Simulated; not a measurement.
Read the following structure.

```
Al N
1.0
     3.10670    0.00000    0.00000
    -1.55335    2.69048    0.00000
     0.00000    0.00000    4.97857
Al N
2 2
Direct
  0.66667 0.33333 0.49920
  0.33333 0.66667 0.99920
  0.66667 0.33333 0.88080
  0.33333 0.66667 0.38080
```

> Summarise the structure in words.

The structure is one of AlN. Symmetry: P6_3mc (No. 186), primitive hexagonal lattice. The prototype is wurtzite. The cell has 4 atoms, namely 2 Al, 2 N. The neighbours of Al are four N in a tetrahedral arrangement at 1.89 to 1.90 Å. The coordination shell of N holds four Al in a tetrahedral arrangement at 1.89 to 1.90 Å. The bonds build a three-dimensional framework.

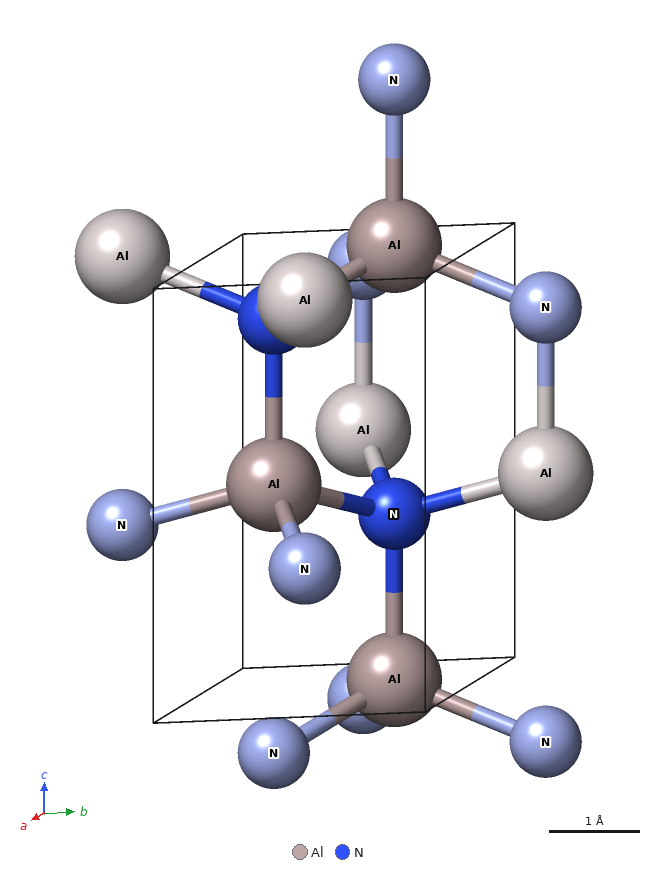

The image is a ball-and-stick drawing of a crystal, viewed slightly off an axis. Thin lines show the conventional unit cell, with boundary atoms drawn in all their periodic places. The bonded neighbours beyond the faces are included, in fainter colours. Colours: aluminium light grey, nitrogen blue.

The structure was taken from a structure based on an entry of the Materials Project. This is the structure after a relaxation with DFT r2SCAN, scalar-relativistic, plane waves, PAW.

Time and hardware: a run of the r2SCAN cell relaxation behind this (4 atoms in its input) took 2.2 s of wall time on 8 threads of AMD EPYC 9R45 (Zen 5), with a peak memory of 0.59 GiB. Launch command: `dft run input.yaml --threads 8 --pin off --max-ram 20480MiB --backend cpu --events-out ev --progress --plain --runs-dir out`. The host was shared with other jobs. The program was a development build.
